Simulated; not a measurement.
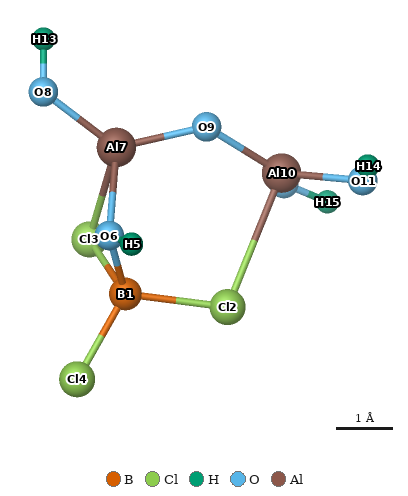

The structure as given in the input (ball-and-stick view, seen at a tilt; atoms are numbered from 1 in the order of the input). Sticks mark near contacts.

**Run report: Al₂BH₄Cl₃O₅, single-point calculation**

The run: single-point calculation of Al₂BH₄Cl₃O₅. Method and program: RKS PBE0-D4/def2-TZVPP.

The geometry is the reactant side of a reaction. The reaction was set up to form B1–O6 and Cl2–H5 and to break B1–Cl2 and H5–O6 (atoms counted from 1 in the order of the input); sticks are drawn by distance alone. The geometry comes from this level: PBE0-D4/def2-TZVP.

The program's output:
```
Functional definition: PBE0
  name "PBE0"
  cite "Adamo & Barone, J. Chem. Phys. 110, 6158 (1999) doi:10.1063/1.478522"
  cite "Perdew, Burke & Ernzerhof, Phys. Rev. Lett. 77, 3865 (1996) doi:10.1103/PhysRevLett.77.3865"
  parent pbe
  parameter a = 0.25
  parameter kappa = 0.804
  parameter beta = 0.06672455060314922
  exchange = (1 - a)*pbe_x(kappa = kappa, mu = beta*pi^2/3) + a*exact_x
  correlation = pbe_c(beta = beta)
2735 factors; their error is unknown
mean field evaluation 1: about -61705.3558 eV, gradient 1.2e2 eV
mean field evaluation 2: about -61658.8327 eV, gradient 2.0e2 eV
mean field evaluation 4: about -61728.5528 eV, gradient 1.2e1 eV
mean field evaluation 8: about -61728.7737 eV, gradient 2.7e-1 eV
mean field evaluation 16: about -61728.9167 eV, gradient 1.6e-4 eV
mean field -61728.91668807 eV, -2268.4958469239 hartree, gradient 3.8e-5 eV, S^2 0.000000; 0 other end points of the search recorded, 0 dependent functions left out
reference -61728.91673372 eV, -2268.4958486017 hartree; 63, 63 occupied and 389, 389 virtual orbitals, 2735 factors
Total energy: -61729.48065937 eV, -2268.5165724870 hartree
```

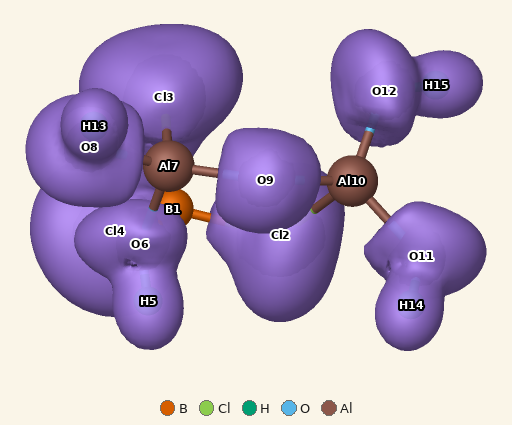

Isosurface of the ELF at 0.75 (purple), seen from the side. Only the valence region is drawn (cores and ρ < 0.01 e/Å³ removed). Al–O (1.67 Å): the ELF peaks at about 0.85 in the valence shell of O, 0.6 Å from its nucleus, and is about 0.50 at the midpoint.

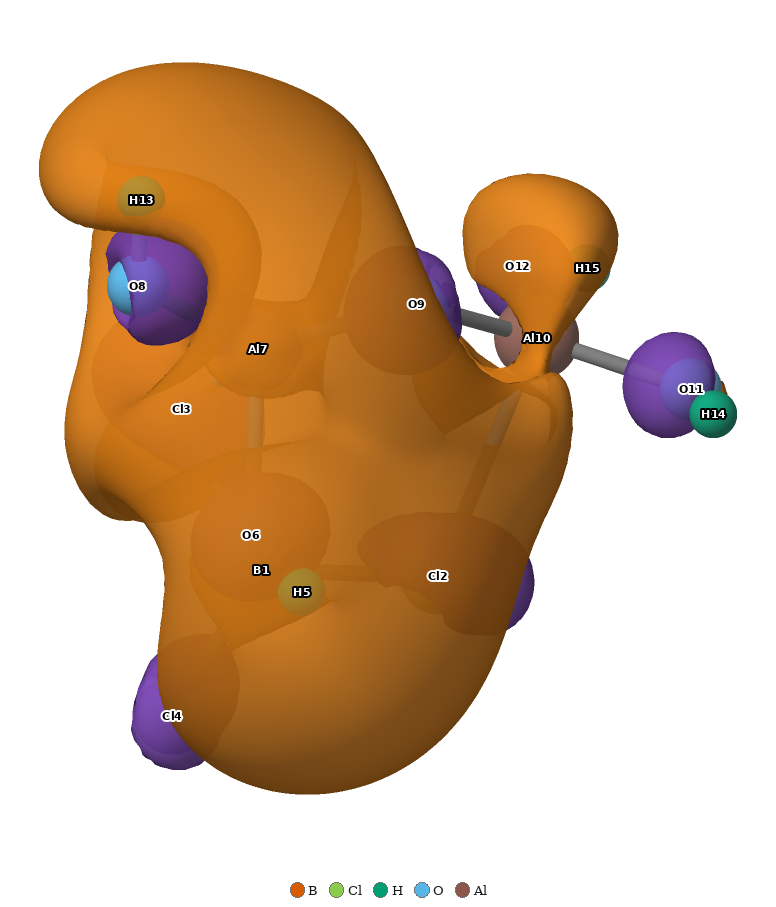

The LUMO at ±0.06 Å⁻³ᐟ² (orange and purple are the two phases), seen at a tilt. It lies mainly on Al7 (30 %), H5 (15 %), Al10 (10 %) and O6 (10 %). Its energy is −0.56 eV.

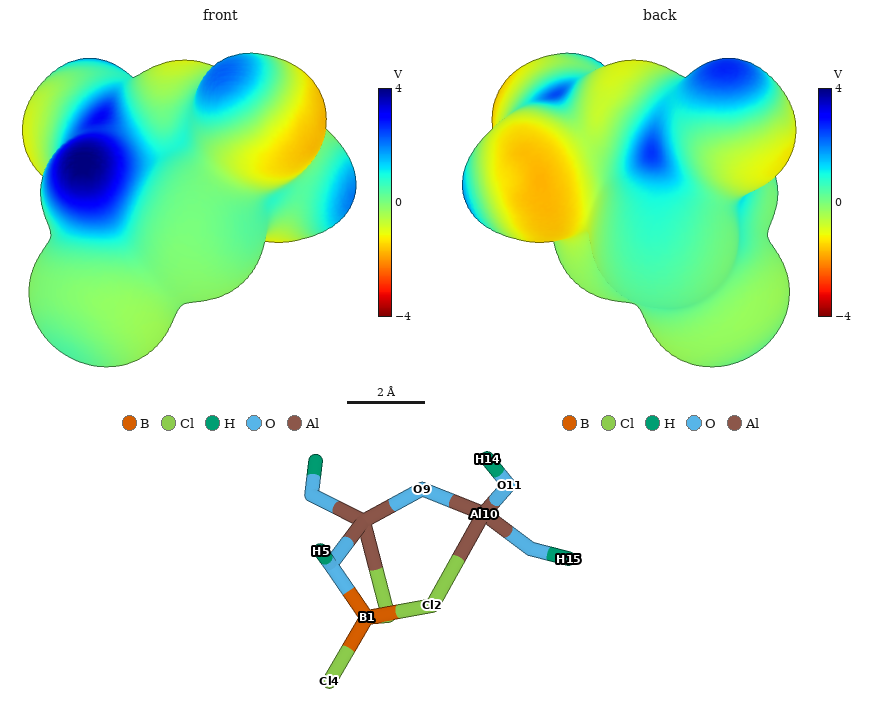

The molecular electrostatic potential painted on the density surface at 0.002 e/bohr³, seen at a tilt and from behind; red is negative and blue positive. The bare structure is drawn below in the same view.

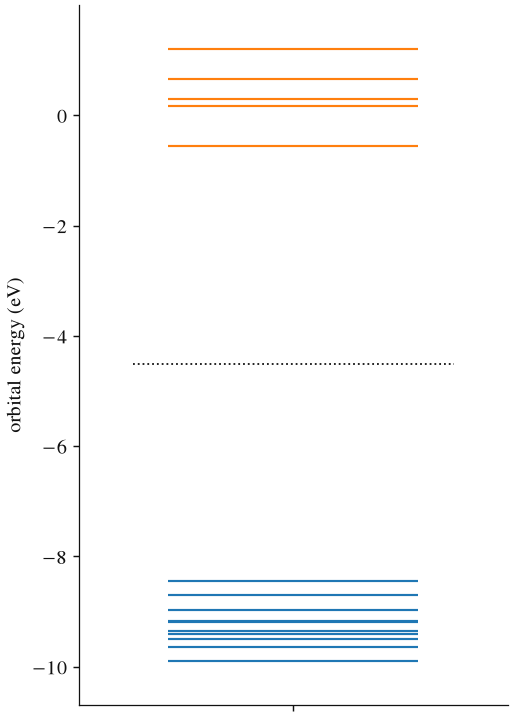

Orbital energies near the frontier; the dotted line parts filled from empty levels, and levels within 0.02 eV of each other stand side by side. Highest filled −8.44 eV, lowest empty −0.56 eV, 7.88 eV apart.

This output came from the following input.

Input file:
```yaml
crystal:
  periodic: [false, false, false]
  atoms:
    - {symbol: B, position_ang: [-1.658523, 0.869615, 0.730744]}
    - {symbol: Cl, position_ang: [-1.399264, -0.910145, 1.189781]}
    - {symbol: Cl, position_ang: [-1.671467, 1.019074, -1.203830]}
    - {symbol: Cl, position_ang: [-3.111091, 1.566251, 1.484771]}
    - {symbol: H, position_ang: [-0.059285, 1.574684, 1.855130]}
    - {symbol: O, position_ang: [-0.414125, 1.642908, 0.962443]}
    - {symbol: Al, position_ang: [0.549137, 1.358789, -0.622410]}
    - {symbol: O, position_ang: [1.164303, 2.816800, -1.187847]}
    - {symbol: O, position_ang: [1.267891, -0.142023, -0.513782]}
    - {symbol: Al, position_ang: [0.677707, -1.720769, -0.268261]}
    - {symbol: O, position_ang: [1.355648, -2.760367, 0.891125]}
    - {symbol: O, position_ang: [-0.193162, -2.405414, -1.554094]}
    - {symbol: H, position_ang: [1.930609, 2.892734, -1.752103]}
    - {symbol: H, position_ang: [1.996536, -2.472680, 1.537018]}
    - {symbol: H, position_ang: [-0.434914, -3.329557, -1.548588]}
basis:
  gaussian: {orbitals: def2-TZVPP}
hamiltonian: {xc: pbe0, dispersion: d4}
output: {orbitals: {seedname: orbitals}}
```

Run as:
```bash
dft run in.yaml --threads 4 --pin off --events-out ev --progress --plain --max-ram 66560MiB --backend cuda --devices 0, --max-vram 37GiB
```

Key numbers:

```csv
quantity,value
outcome,converged
total energy,−61729.4807 eV
mean-field energy,−61728.9167 eV
dispersion energy,−0.5639 eV
SCF solution under orbital rotations,stable
HOMO,−8.44 eV
LUMO,−0.56 eV
hardware,"4 CPU threads and a GPU, shared host"
wall time,6 s (CPU time 6.5 s)
peak memory,1 GiB
```

Hardware used: one NVIDIA H100 GPU, with 4 threads of AMD EPYC 7R13. The machine and GPU were shared with other jobs. The program was a development build.
